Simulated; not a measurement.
# NiS2: magnetic states

Aim: for NiS2, compare magnetic states; the runs are single point and relaxing cell and atoms.

Program: an electronic-structure code. Level of theory: DFT r2SCAN, scalar-relativistic, plane waves, PAW. These are calculated values, not measurements.

### Step 1. The system as given

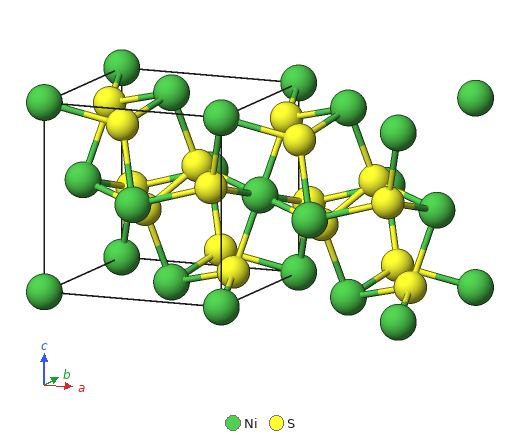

Start, viewed slightly off an axis; nickel green, sulfur yellow. 2×1×1 cells are drawn. Atoms on the faces are drawn again on the opposite ones.

As a file:

```xyz
12
Lattice="5.6893 0.0000 0.0000 0.0000 5.6893 0.0000 0.0000 0.0000 5.6893" Properties=species:S:1:pos:R:3 pbc="T T T"
Ni    0.0000    0.0000    0.0000
Ni    2.8447    0.0000    2.8447
Ni    2.8447    2.8447    0.0000
Ni    0.0000    2.8447    2.8447
S     2.2501    2.2501    2.2501
S     0.5945    3.4392    5.0948
S     5.0948    0.5945    3.4392
S     3.4392    5.0948    0.5945
S     3.4392    3.4392    3.4392
S     5.0948    2.2501    0.5945
S     0.5945    5.0948    2.2501
S     2.2501    0.5945    5.0948
```

The structure rests on an entry of the Crystallography Open Database; cell or positions may have been set otherwise for this series.

### Step 2. Single point: NiS2, moments +−+−

Contents of input.yaml:

```yaml
crystal:
  lattice:
    - [5.6893, 0.0, 0.0]
    - [0.0, 5.6893, 0.0]
    - [0.0, 0.0, 5.6893]
  atoms:
    - { symbol: Ni, position: [0.0, 0.0, 0.0], spin: 1.5 }
    - { symbol: Ni, position: [0.5, 0.0, 0.5], spin: -1.5 }
    - { symbol: Ni, position: [0.5, 0.5, 0.0], spin: 1.5 }
    - { symbol: Ni, position: [0.0, 0.5, 0.5], spin: -1.5 }
    - { symbol: S, position: [0.3955, 0.3955, 0.3955] }
    - { symbol: S, position: [0.1045, 0.6045, 0.8955] }
    - { symbol: S, position: [0.8955, 0.1045, 0.6045] }
    - { symbol: S, position: [0.6045, 0.8955, 0.1045] }
    - { symbol: S, position: [0.6045, 0.6045, 0.6045] }
    - { symbol: S, position: [0.8955, 0.3955, 0.1045] }
    - { symbol: S, position: [0.1045, 0.8955, 0.3955] }
    - { symbol: S, position: [0.3955, 0.1045, 0.8955] }
magnetization:
  spin_polarized: true
scf:
  occupations: { method: gaussian, width: 0.02 }
output:
  forces: true
  stress: true
  populations: true
  write_density: true
  write_potential: true
  elf: true
  volumetric_format: npy
hamiltonian:
  xc: r2scan
kpoints:
  mp_grid: { grid: [6, 6, 6] }
```

The run is started by

```bash
$ dft run input.yaml --threads 4 --pin off --max-ram 8192MiB --backend cpu --events-out ev --progress --plain --runs-dir out
```

Log:

```text
Warning: RAYON_NUM_THREADS=4 ignored (pool sized by the plan → 4); use --threads N
Engine: dft, aarch64-unknown-linux-gnu
Pseudopotentials: kind: paw
Pseudopotential: Ni, paw, valence charge 18, recommended cutoff 500 eV (meta_gga), Ni.paw
Pseudopotential: S, paw, valence charge 6, recommended cutoff 500 eV (meta_gga), S.paw
Functional definition: r2SCAN
  parameter k0 = 0.174
  parameter k1 = 0.065
  parameter a1 = 4.9479
  exchange = r2scan_x(k0 = k0, k1 = k1, a1 = a1)
  correlation = r2scan_c
Crystal: 12 atoms, lattice volume = 184.152 Å³
Basis set: ecut = 500 eV, 4697 PW (Γ), exchange–correlation on 180×180×180 points (64 copies of the dense FFT grid, shifted against one another)
Bands: 76, of which v1, the nominal top of the filled ones, is band 60 counted from 1 (59 counted from 0)
Symmetry: 4 space group operations
Space group: P21/c (ITA 14), of the structure as read, at distance tolerance 5.7e-5 Å
Magnetic group: BNS 61.436 (UNI 534), of the structure as read, at distance tolerance 5.7e-5 Å
k-points: 80 of 216
Non-local potential: Ni, projectors of the file, l = 0: 3, l = 1: 2, l = 2: 3, l = 3: 1
Non-local potential: S, projectors of the file, l = 0: 2, l = 1: 2, l = 2: 2
PAW form: soft (Blöchl's): semilocal exchange-correlation on the pseudo side does not see the compensation charge
PAW frozen core: Ni, regenerated for the run's functional (the file was generated under x = pbe(κ = 0.804, μ = 0.2195149727645171), c = pbe(β = 0.06672455060314922))
PAW frozen core: S, regenerated for the run's functional (the file was generated under x = pbe(κ = 0.804, μ = 0.2195149727645171), c = pbe(β = 0.06672455060314922))
PAW one-centre angular grid: Ni, 590 points (default); XC on 160 Gauss nodes
PAW one-centre angular grid: S, 302 points (default); XC on 160 Gauss nodes
Initial density: superposition of atomic densities (chi_scale 0.1, normalization cell, long waves kept (reshape's long-wave potential 0.00 eV rms))
Starting moments: Σ|m| = 6 μB on 4 of 12 sites
Starting magnetic order: altermagnet, d-wave, planar spin-momentum locking; spin-degenerate planes through Γ normal to [0 0 1], [0 1 0] of the run's lattice
Initial wavefunctions: pseudopotential atomic-orbital guess
Functional: x = r2scan, c = r2scan; τ floored in thin density (d = 2e-4 eV/Å³)
SCF iter   1: F=—  HF=-30624.751904 eV  |F-HF|=—  |Δ(HF+E_count)|=         —  Δρ=4.33e-2 (↑4.33e-2 ↓4.33e-2)  dr2=8.99e0  dr2_τ=4.90e-2  dr2_m=6.27e-1  M=0.003 μB ∫|m|=5.487 μB  β_m=0.30  ethr=3.10e-3  ⟨swp⟩=5.9  Hψ=46308  notcnv=0  defer=262
Mixer restart at iter 1: flushing history
preconditioner: auto → Kerker (q_TF=auto, 2.540 Å⁻¹)  [metal: Δε(μ)=0.005 eV  Ē_g=9.373 eV  σ=0.020 eV  W_gap=0.13  n_scr=56 (ndim 8)  ℏωp=25.7 eV  f_vac=0.000  D(μ)=10.53/eV (n_scr^D=92)]
spin=Collinear: Kerker preconditioning applied to the charge; magnetization (m = ρ↑ − ρ↓) channel mixes plain (no charge-response kernel on spin).
SCF iter   2: F=—  HF=-30629.371692 eV  |F-HF|=—  |Δ(HF+E_count)|=    4.62e0  Δρ=2.85e-2 (↑2.85e-2 ↓2.85e-2)  dr2=3.45e0  dr2_τ=1.99e-2  dr2_m=3.86e-1  M=-0.003 μB ∫|m|=5.752 μB  β_m=0.30  ethr=3.10e-3  ⟨swp⟩=2.4  Hψ=19078  notcnv=0  defer=1424  κ⁻¹=1.0e0(r=1)
SCF iter   3: F=—  HF=-30632.348673 eV  |F-HF|=—  |Δ(HF+E_count)|=    2.98e0  Δρ=1.49e-2 (↑1.49e-2 ↓1.48e-2)  dr2=1.29e0  dr2_τ=6.86e-3  dr2_m=9.32e-2  M=0.002 μB ∫|m|=5.917 μB  β_m=0.30  ethr=2.87e-3  ⟨swp⟩=2.5  Hψ=16827  notcnv=0  defer=1424  κ⁻¹=8.5e-2(r=2)
SCF iter   4: F=—  HF=-30632.168107 eV  |F-HF|=—  |Δ(HF+E_count)|=   1.81e-1  Δρ=7.63e-3 (↑7.63e-3 ↓7.55e-3)  dr2=1.52e-1  dr2_τ=1.57e-3  dr2_m=1.82e-2  M=-0.002 μB ∫|m|=6.271 μB  β_m=0.30  ethr=1.07e-3  ⟨swp⟩=3.1  Hψ=22034  notcnv=0  defer=1280  κ⁻¹=5.0e-3(r=3)
SCF iter   5: F=—  HF=-30632.588260 eV  |F-HF|=—  |Δ(HF+E_count)|=         —  Δρ=5.28e-3 (↑5.18e-3 ↓5.28e-3)  dr2=5.47e-2  dr2_τ=9.88e-4  dr2_m=2.56e-2  M=-0.001 μB ∫|m|=6.417 μB  β_m=0.30  ethr=1.26e-4  ⟨swp⟩=3.1  Hψ=23272  notcnv=0  defer=1280
Mixer restart at iter 5: flushing history
SCF iter   6: F=—  HF=-30632.658130 eV  |F-HF|=—  |Δ(HF+E_count)|=   6.99e-2  Δρ=5.14e-3 (↑5.14e-3 ↓5.11e-3)  dr2=5.44e-2  dr2_τ=4.41e-4  dr2_m=2.40e-2  M=-0.002 μB ∫|m|=6.469 μB  β_m=0.30  ethr=4.56e-5  ⟨swp⟩=2.0  Hψ=13424  notcnv=0  defer=1280  κ⁻¹=1.0e0(r=1)
SCF iter   7: F=—  HF=-30632.693591 eV  |F-HF|=—  |Δ(HF+E_count)|=   3.55e-2  Δρ=4.66e-3 (↑4.66e-3 ↓4.64e-3)  dr2=4.45e-2  dr2_τ=3.59e-4  dr2_m=2.11e-2  M=-0.002 μB ∫|m|=6.498 μB  β_m=0.30  ethr=4.54e-5  ⟨swp⟩=2.0  Hψ=13418  notcnv=0  defer=1280  κ⁻¹=1.3e-1(r=2)
SCF iter   8: F=—  HF=-30632.769838 eV  |F-HF|=—  |Δ(HF+E_count)|=   7.62e-2  Δρ=2.09e-3 (↑1.99e-3 ↓2.09e-3)  dr2=7.08e-3  dr2_τ=4.04e-5  dr2_m=5.63e-3  M=-0.000 μB ∫|m|=6.662 μB  β_m=0.30  ethr=3.71e-5  ⟨swp⟩=3.8  Hψ=22866  notcnv=0  defer=1280  κ⁻¹=8.6e-4(r=3)
SCF iter   9: F=—  HF=-30632.769871 eV  |F-HF|=—  |Δ(HF+E_count)|=   3.30e-5  Δρ=7.83e-4 (↑7.70e-4 ↓7.83e-4)  dr2=2.24e-3  dr2_τ=1.17e-5  dr2_m=7.91e-5  M=-0.000 μB ∫|m|=6.679 μB  β_m=0.30  ethr=5.90e-6  ⟨swp⟩=2.1  Hψ=20690  notcnv=0  defer=1280  κ⁻¹=3.2e-4(r=4)
SCF iter  10: F=—  HF=-30632.770120 eV  |F-HF|=—  |Δ(HF+E_count)|=   2.48e-4  Δρ=3.75e-4 (↑3.75e-4 ↓3.57e-4)  dr2=5.39e-4  dr2_τ=1.71e-6  dr2_m=1.74e-5  M=0.000 μB ∫|m|=6.675 μB  β_m=0.30  ethr=1.87e-6  ⟨swp⟩=2.0  Hψ=15315  notcnv=0  defer=1280  κ⁻¹=2.3e-4(r=5)
SCF iter  11: F=—  HF=-30632.770089 eV  |F-HF|=—  |Δ(HF+E_count)|=   3.12e-5  Δρ=1.67e-4 (↑1.67e-4 ↓1.59e-4)  dr2=1.05e-4  dr2_τ=4.01e-7  dr2_m=5.39e-6  M=0.000 μB ∫|m|=6.678 μB  β_m=0.76  ethr=4.49e-7  ⟨swp⟩=1.0  Hψ=12160  notcnv=0  defer=1280  κ⁻¹=1.0e-4(r=6)
SCF iter  12: F=—  HF=-30632.770074 eV  |F-HF|=—  |Δ(HF+E_count)|=   1.45e-5  Δρ=3.32e-5 (↑2.80e-5 ↓3.32e-5)  dr2=2.35e-6  dr2_τ=3.81e-8  dr2_m=3.79e-7  M=0.000 μB ∫|m|=6.680 μB  β_m=0.63  ethr=8.78e-8  ⟨swp⟩=2.4  Hψ=19695  notcnv=0  defer=1280  κ⁻¹=1.3e-5(r=7)
SCF iter  13: F=—  HF=-30632.770079 eV  |F-HF|=—  |Δ(HF+E_count)|=   5.11e-6  Δρ=3.56e-5 (↑3.56e-5 ↓3.19e-5)  dr2=3.79e-6  dr2_τ=1.58e-8  dr2_m=4.58e-8  M=0.000 μB ∫|m|=6.681 μB  β_m=0.30  ethr=1.96e-9  ⟨swp⟩=2.0  Hψ=19205  notcnv=0  defer=1280  κ⁻¹=5.0e-6(r=8)
SCF iter  14: F=—  HF=-30632.770081 eV  |F-HF|=—  |Δ(HF+E_count)|=   1.98e-6  Δρ=1.46e-5 (↑1.46e-5 ↓1.29e-5)  dr2=6.90e-7  dr2_τ=2.78e-9  dr2_m=6.63e-8  M=0.000 μB ∫|m|=6.681 μB  β_m=0.30  ethr=1.96e-9  ⟨swp⟩=2.0  Hψ=21762  notcnv=0  defer=1280  κ⁻¹=4.3e-7(r=8)
SCF iter  15: F=—  HF=-30632.770082 eV  |F-HF|=—  |Δ(HF+E_count)|=   3.93e-7  Δρ=1.91e-5 (↑1.58e-5 ↓1.91e-5)  dr2=9.98e-7  dr2_τ=3.25e-9  dr2_m=2.19e-7  M=-0.000 μB ∫|m|=6.681 μB  β_m=0.30  ethr=5.75e-10  ⟨swp⟩=2.0  Hψ=21602  notcnv=0  defer=1280  κ⁻¹=1.7e-7(r=8)
SCF iter  16: F=—  HF=-30632.770082 eV  |F-HF|=—  |Δ(HF+E_count)|=   1.99e-8  Δρ=3.14e-6 (↑3.14e-6 ↓2.19e-6)  dr2=3.07e-8  dr2_τ=2.11e-10  dr2_m=2.33e-9  M=-0.000 μB ∫|m|=6.681 μB  β_m=0.74  ethr=5.75e-10  ⟨swp⟩=2.0  Hψ=17619  notcnv=0  defer=1280  κ⁻¹=1.3e-7(r=8)
SCF iter  17: F=-30632.770082 eV  HF=-30632.770082 eV  |F-HF|=1.88e-8  |Δ(HF+E_count)|=   8.48e-9  Δρ=3.39e-6 (↑3.39e-6 ↓1.78e-6)  dr2=2.19e-8  dr2_τ=8.46e-11  dr2_m=2.72e-9  M=0.000 μB ∫|m|=6.680 μB  ethr=2.56e-11  ⟨swp⟩=12.7  Hψ=91698  notcnv=0
SCF 1 converged in 17 iterations: F = -30632.770082 eV  dr2 = 2.19e-8
this state was not tested for a lower state beside it, because the mixer in use, unlike msr1, does not test its closes by its own steps (another_mixer; see scf.mixing.algorithm and scf.lower_state_search)
SCF converged after 17 iterations
Magnetization: 0.0000 μB (60.0000 up, 60.0000 down)
Absolute magnetization: 6.6801 μB (∫|ρ↑−ρ↓|, with the PAW one-centre terms)
Spin contamination: 3.5291 ħ² per cell (⟨S²⟩ above its minimum at these occupations)
Per-site moments (μB) at R_I (Å): [(1.3167917613140525, 0.9908562487253703), (-1.3167891822731348, 0.9908562487253703), (1.316791761314054, 0.9908562487253703), (-1.3167891822731372, 0.9908562487253703), (-0.0551092650168655, 0.8495514810072832), (0.0551088366000213, 0.8495514810072832), (-0.05510926501686536, 0.8495514810072832), (0.055108836600021666, 0.8495514810072832), (-0.05510926501686546, 0.8495514810072832), (0.05510883660002162, 0.8495514810072832), (-0.055109265016865285, 0.8495514810072832), (0.05510883660002169, 0.8495514810072832)]
Free energy (F): -30632.770082 eV
Harris-Foulkes:  -30632.770082 eV  (|F-HF|=1.88e-8)
Internal energy: -30632.769892 eV  (E = F + TS)
E sigma→0 (E₀):  -30632.769987 eV
Entropy (-TS):   -0.000190 eV (-0.016 meV/atom)
Fermi energy:    11.185719 eV
--- Per-component energies (eV) ---
  E_band       = -1693.111354
  E_kinetic    = 1972.284800
  E_local      = -19841.137434  (includes V_loc(G=0)·N_el)
  E_nonlocal   = 2804.168846
  E_hartree    = 8406.707528
  E_xc         = -1045.296289
  E_vxc        = -1215.642263  (∫ρ·V_xc dr)
  E_paw        = -11461.408390  (= ΣΔE_a)
  E_vpaw       = -2293.680949  (= ΣTr[D̂ρ^β])
  E_aug_tail   = 0.000974  (compensation charges beyond the density's cutoff)
  E_vtau       = 67.501102  (kinetic-family band-sum trace: ∫τ·v_τ [+ j·A + Jᵃ·Aᵃ] dr)
  E_ewald      = -11466.011518
  E_core_change = -2.078408  (= ΣΔE_core)
  E_smearing   = -0.000190  (= −TS)
  E_closure    = -0.000000  (closes the sum)
  Σ components = -30632.770082   (vs F -30632.770082, Δ=0.00e0)
--- Forces (eV/Å), atoms counted from 1 ---
  atom   1  Ni     0.00000000    -0.00000000     0.00000000
  atom   2  Ni     0.00000000     0.00000000     0.00000000
  atom   3  Ni     0.00000000     0.00000000     0.00000000
  atom   4  Ni    -0.00000000     0.00000000     0.00000000
  atom   5  S     -0.09255920    -0.14033043    -0.22566673
  atom   6  S      0.09256433     0.14033632    -0.22565776
  atom   7  S     -0.09255920     0.14033043     0.22566673
  atom   8  S      0.09256433    -0.14033632     0.22565776
  atom   9  S      0.09255920     0.14033043     0.22566673
  atom  10  S     -0.09256433    -0.14033632     0.22565776
  atom  11  S      0.09255920    -0.14033043    -0.22566673
  atom  12  S     -0.09256433     0.14033632    -0.22565776
  max |Σ_I F_I| component: 5.55e-17 eV/Å
--- Stress (GPa, compression-positive) ---
        0.221542       0.000000       0.000000
        0.000000       0.534415       0.000003
        0.000000       0.000004       0.861486
  P = ⅓ Tr σ = 0.5391 GPa (5.391 kbar)
--- Band table (eV; the first three rows and the last of 160) ---
  k-point 0 ↑: bands = ["-98.2504", "-98.2504", "-95.9010", "-95.9010", "-57.2083", "-57.2082", "-57.1656", "-57.1656", "-57.0668", "-57.0667", "-54.9080", "-54.9080", "-54.8876", "-54.8875", "-54.8627", "-54.8625", "-7.0128", "-5.6790", "-5.6135", "-5.5503", "-2.0703", "-2.0129", "-1.9460", "-1.0614", "3.8212", "3.9026", "3.9901", "4.3108", "4.3343", "4.3456", "4.3565", "5.1293", "5.1482", "5.2518", "5.2532", "5.2845", "5.4869", "5.7803", "6.0845", "6.2813", "6.8690", "6.8938", "6.8970", "6.9351", "7.1612", "7.3869", "7.5303", "7.7734", "7.8501", "7.8805", "8.0048", "8.1441", "8.3068", "8.4471", "8.5133", "8.5349", "9.0921", "9.6775", "10.1058", "11.1794", "11.8379", "12.1142", "12.1642", "12.6368", "12.8633", "13.8337", "13.8839", "13.9247", "16.1354", "17.0495", "17.0681", "17.0866", "17.6092", "17.6776", "17.7328", "18.3250"]
  k-point 1 ↑: bands = ["-98.2504", "-98.2504", "-95.9010", "-95.9010", "-57.2083", "-57.2082", "-57.1656", "-57.1656", "-57.0668", "-57.0667", "-54.9080", "-54.9080", "-54.8876", "-54.8875", "-54.8627", "-54.8625", "-6.9365", "-5.7302", "-5.6677", "-5.5377", "-2.0459", "-1.9790", "-1.9288", "-1.1656", "3.5491", "3.6909", "3.8432", "3.9465", "4.3037", "4.5533", "4.6145", "4.7020", "5.2319", "5.3663", "5.4407", "5.6022", "5.8519", "5.9933", "5.9988", "6.4351", "6.4585", "6.8959", "7.1722", "7.1736", "7.3302", "7.4842", "7.5372", "7.7579", "7.8543", "7.8666", "8.0927", "8.1984", "8.3024", "8.4159", "8.5149", "8.5302", "9.1406", "9.6084", "10.0707", "11.1666", "11.6641", "11.9756", "12.1689", "12.5480", "12.8142", "13.6059", "13.7540", "13.8225", "16.0270", "16.7203", "16.8796", "17.1801", "17.2710", "17.4035", "17.7714", "18.0813"]
  k-point 2 ↑: bands = ["-98.2504", "-98.2504", "-95.9010", "-95.9010", "-57.2083", "-57.2082", "-57.1656", "-57.1656", "-57.0668", "-57.0667", "-54.9080", "-54.9080", "-54.8876", "-54.8875", "-54.8627", "-54.8625", "-6.7197", "-6.0250", "-5.6446", "-5.5119", "-1.9971", "-1.8943", "-1.8726", "-1.4088", "3.2336", "3.4195", "3.4968", "3.6028", "4.2272", "4.3534", "4.8735", "5.1339", "5.2761", "5.4014", "5.4901", "5.8168", "5.9897", "6.1258", "6.2480", "6.5600", "7.0431", "7.0671", "7.1915", "7.4282", "7.4801", "7.5394", "7.5463", "7.7792", "7.8655", "8.0223", "8.2225", "8.2807", "8.3334", "8.4003", "8.5246", "8.5455", "9.2878", "9.3336", "9.9440", "11.1406", "11.4684", "11.4974", "11.8743", "12.6829", "12.8887", "13.2951", "13.4167", "13.6032", "15.7490", "16.0961", "16.2823", "16.5525", "16.6613", "17.3556", "17.8588", "18.2108"]
  k-point 79 ↓: bands = ["-98.2504", "-98.2504", "-95.9009", "-95.9009", "-57.2083", "-57.2083", "-57.1657", "-57.1657", "-57.0668", "-57.0668", "-54.9080", "-54.9080", "-54.8875", "-54.8875", "-54.8626", "-54.8626", "-5.9432", "-5.9432", "-5.8245", "-5.8245", "-2.2795", "-2.2795", "-2.1539", "-2.1539", "3.6144", "3.6144", "3.7434", "3.7434", "4.5487", "4.5487", "4.6043", "4.6043", "5.0623", "5.0623", "5.6692", "5.6692", "7.2977", "7.2977", "7.3344", "7.3344", "7.6320", "7.6320", "7.9185", "7.9185", "7.9734", "7.9734", "8.0091", "8.0091", "8.0400", "8.0400", "8.0912", "8.0912", "8.1848", "8.1848", "8.2735", "8.2735", "8.5676", "8.5676", "9.1213", "9.1213", "11.1965", "11.1965", "11.4833", "11.4833", "13.3882", "13.3882", "13.5077", "13.5077", "16.2278", "16.2278", "16.4230", "16.4230", "16.6646", "16.6646", "16.6998", "16.6998"]
--- Löwdin populations: 12 sites ---
  site symbol       q [e]    m [muB]
     0     Ni     17.1847     1.2440
     1     Ni     17.1847    -1.2440
     2     Ni     17.1847     1.2440
     3     Ni     17.1847    -1.2440
     4      S      6.2682    -0.1066
     5      S      6.2682     0.1066
     6      S      6.2682    -0.1066
     7      S      6.2682     0.1066
     8      S      6.2682    -0.1066
     9      S      6.2682     0.1066
    10      S      6.2682    -0.1066
    11      S      6.2682     0.1066
  spilling = 0.009297 (of n_electrons = 120.000000)
```

Wall time 3.4 min (4 threads of Arm Neoverse V1, shared host); peak memory 2.4 GiB.

By site:

```
atom  moment in the atom's sphere (μB)  Löwdin electrons
 Ni1                              1.32             17.18
 Ni2                             -1.32             17.18
 Ni3                              1.32             17.18
 Ni4                             -1.32             17.18
  S5                             -0.06              6.27
  S6                              0.06              6.27
  S7                             -0.06              6.27
  S8                              0.06              6.27
  S9                             -0.06              6.27
 S10                              0.06              6.27
 S11                             -0.06              6.27
 S12                              0.06              6.27
```

The Löwdin counts miss 1.12 of the 120 electrons, which the atomic orbitals do not span, so they are no charges.

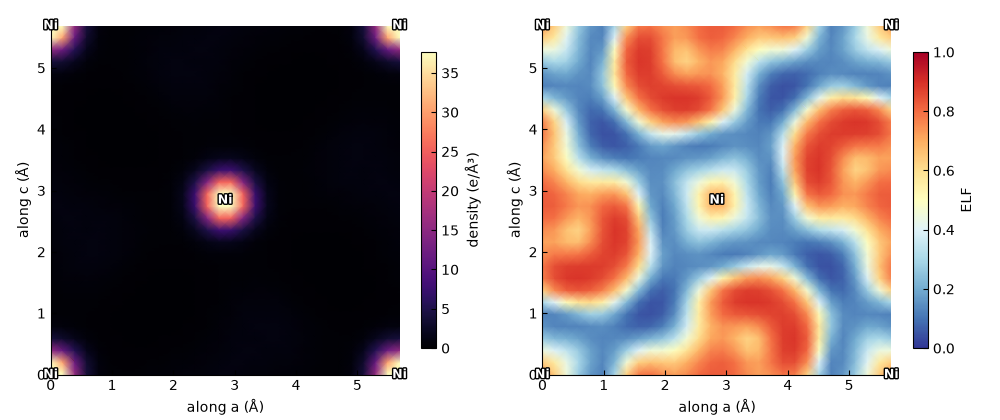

Density (left) and ELF (right) in a lattice plane of the grid's cell (edges 5.69 and 5.69 Å, at 0.000 of the third edge), which holds Ni. Only atoms in the plane are labelled; the density scale stops at 37.66 e/Å³. Both are smooth fields of the valence electrons: close to the nuclei they are not physical.

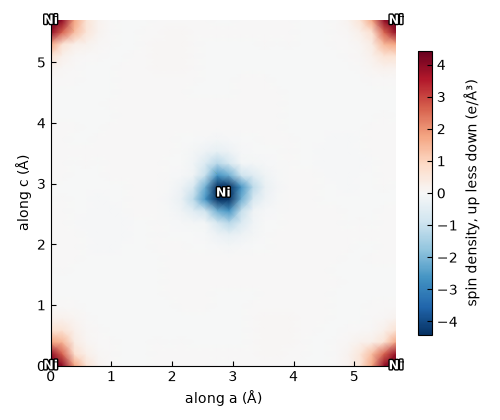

Spin density in a lattice plane of the grid's cell (edges 5.69 and 5.69 Å, at 0.000 of the third edge), which holds Ni.

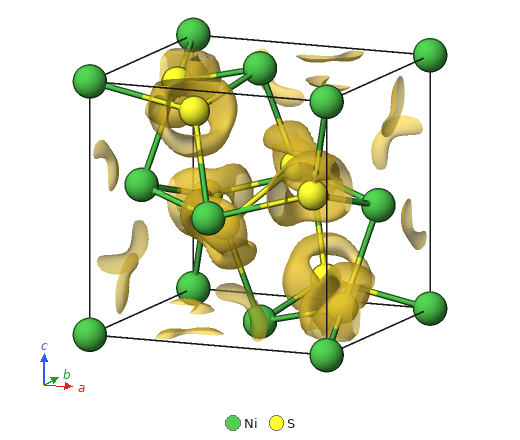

Surface of ELF = 0.85, drawn in one cell.

Outside the cores ELF peaks at 0.92 on the S–Ni line, 0.8 Å from S; 0.92 in the shell around S, 0.7 Å from S; 0.83 on the S–S line, 0.9 Å from S.

[end of part 1 of 3]
